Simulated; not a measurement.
# CH5AlCl2O: single-point calculation

System: CH5AlCl2O.
Method: RKS PBE0-D4/def2-TZVPP.

The geometry is the reactant side of a reaction. The reaction was set up to form Al1–O6 and H2–H5 and to break Al1–H2 and H5–O6 (atoms counted from 1 in the order of the input); sticks are drawn by distance alone. The geometry comes from this level: PBE0-D4/def2-TZVP.

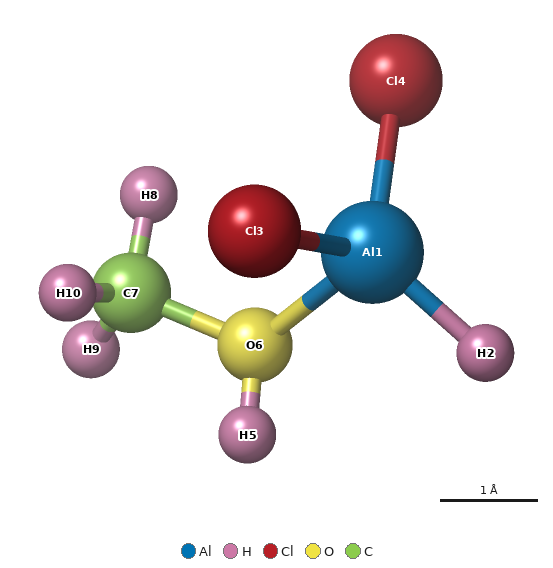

**Figure 1.** The structure (ball-and-stick view, seen at a tilt; atoms are numbered from 1 in the order of the input). Sticks mark near contacts. Bond lengths as drawn: Al–Cl 2.12 to 2.13 Å, Al–H 1.57 Å, Al–O 1.94 Å, C–H 1.09 Å, C–O 1.44 Å and H–O 0.96 Å.

The input
```yaml
crystal:
  periodic: [false, false, false]
  atoms:
    - {symbol: Al, position_ang: [-1.557487, 0.104857, -0.129895]}
    - {symbol: H, position_ang: [-2.521124, -0.826233, 0.697227]}
    - {symbol: Cl, position_ang: [-1.278040, -0.383088, -2.183466]}
    - {symbol: Cl, position_ang: [-1.468472, 2.181540, 0.281297]}
    - {symbol: H, position_ang: [0.219421, -1.418462, 0.675542]}
    - {symbol: O, position_ang: [0.155131, -0.460658, 0.590198]}
    - {symbol: C, position_ang: [1.396793, 0.089739, 0.100118]}
    - {symbol: H, position_ang: [1.268370, 1.169090, 0.104290]}
    - {symbol: H, position_ang: [2.199156, -0.195540, 0.778708]}
    - {symbol: H, position_ang: [1.586352, -0.261347, -0.913917]}
basis:
  gaussian: {orbitals: def2-TZVPP}
hamiltonian: {xc: pbe0, dispersion: d4}
output: {orbitals: {seedname: orbitals}}
```

Machine: 8 threads of Arm Neoverse V1, 23 GiB of memory available, shared host.

Run as:
```bash
dft run in.yaml --threads 8 --pin off --events-out ev --progress --plain --max-ram 19148MiB
```

Log
```
Functional definition: PBE0
  name "PBE0"
  cite "Adamo & Barone, J. Chem. Phys. 110, 6158 (1999) doi:10.1063/1.478522"
  cite "Perdew, Burke & Ernzerhof, Phys. Rev. Lett. 77, 3865 (1996) doi:10.1103/PhysRevLett.77.3865"
  parent pbe
  parameter a = 0.25
  parameter kappa = 0.804
  parameter beta = 0.06672455060314922
  exchange = (1 - a)*pbe_x(kappa = kappa, mu = beta*pi^2/3) + a*exact_x
  correlation = pbe_c(beta = beta)
1576 factors; their error is unknown
mean field evaluation 1: about -34795.7756 eV, gradient 4.5e1 eV
mean field evaluation 2: about -34794.6683 eV, gradient 5.3e1 eV
mean field evaluation 4: about -34799.6250 eV, gradient 2.1e0 eV
mean field evaluation 8: about -34799.6347 eV, gradient 2.4e-2 eV
mean field evaluation 16: about -34799.7075 eV, gradient 3.6e-5 eV
mean field -34799.70747904 eV, -1278.8656617657 hartree, gradient 3.6e-5 eV, S^2 0.000000; 0 other end points of the search recorded, 0 dependent functions left out
reference -34799.70751239 eV, -1278.8656629914 hartree; 33, 33 occupied and 225, 225 virtual orbitals, 1576 factors
Total energy: -34799.92093478 eV, -1278.8735061195 hartree
```

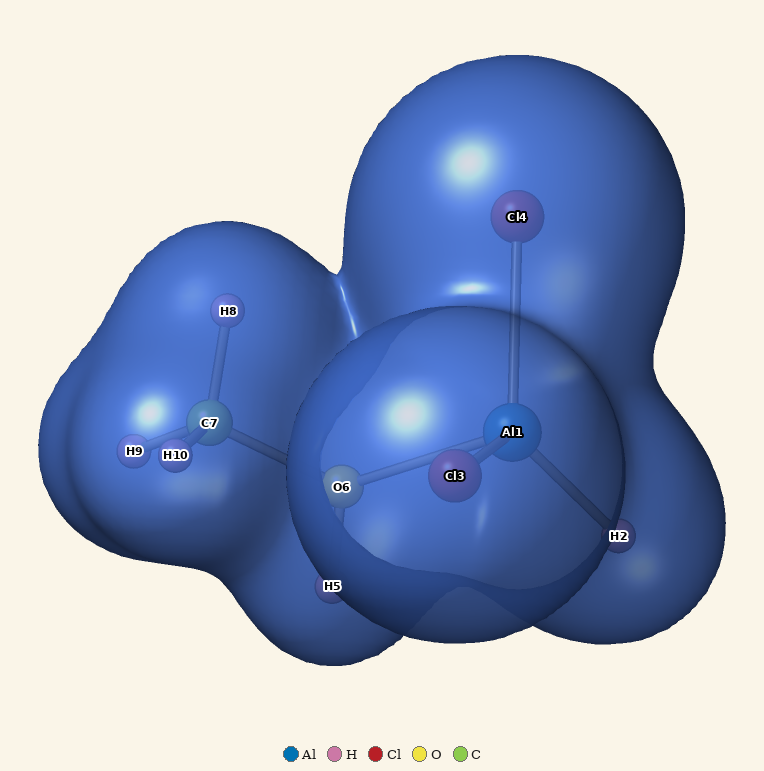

**Figure 2.** Isosurface of the total electron density at 0.05 e/Å³ (blue), seen at a tilt. At this value the surface is in one piece. On the grid the lowest density along these lines, outside the cores, is 1.6 e/Å³ (C–O, 1.44 Å), 0.4 e/Å³ (Al–O, 1.94 Å), 0.51 e/Å³ (Al–Cl, 2.12 Å) and 2.5 e/Å³ (O–H, 0.96 Å).

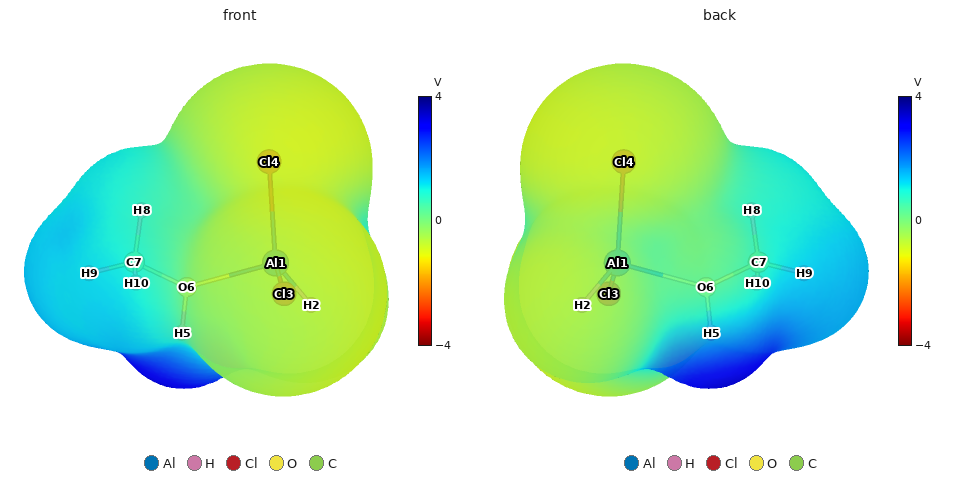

**Figure 3.** The molecular electrostatic potential painted on the density surface at 0.001 e/bohr³, seen face on and from behind; the colour scale runs from red (negative) to blue (positive).

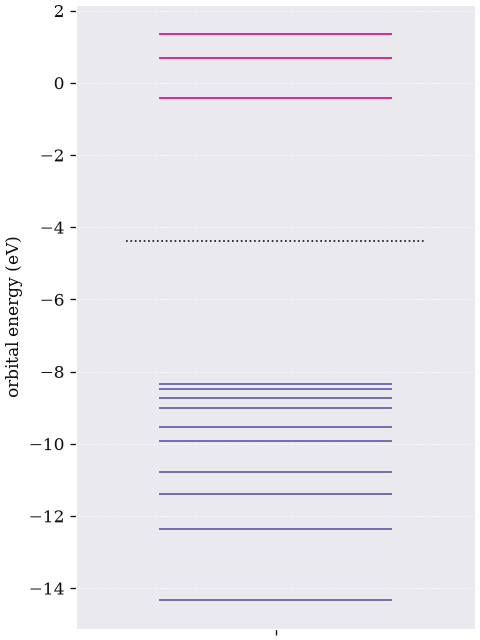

**Figure 4.** Orbital energies near the frontier; the dotted line parts filled from empty levels, and levels within 0.02 eV of each other stand side by side. Highest filled −8.35 eV, lowest empty −0.41 eV, 7.94 eV apart.

Summary

```json
{"quantity": "outcome", "value": "converged"}
{"quantity": "total energy", "value": "−34799.9209 eV"}
{"quantity": "mean-field energy", "value": "−34799.7075 eV"}
{"quantity": "dispersion energy", "value": "−0.2134 eV"}
{"quantity": "SCF solution under orbital rotations", "value": "stable"}
{"quantity": "HOMO", "value": "−8.35 eV"}
{"quantity": "LUMO", "value": "−0.41 eV"}
{"quantity": "wall time", "value": "2.4 s (CPU time 17 s)"}
{"quantity": "peak memory", "value": "0.79 GiB"}
```
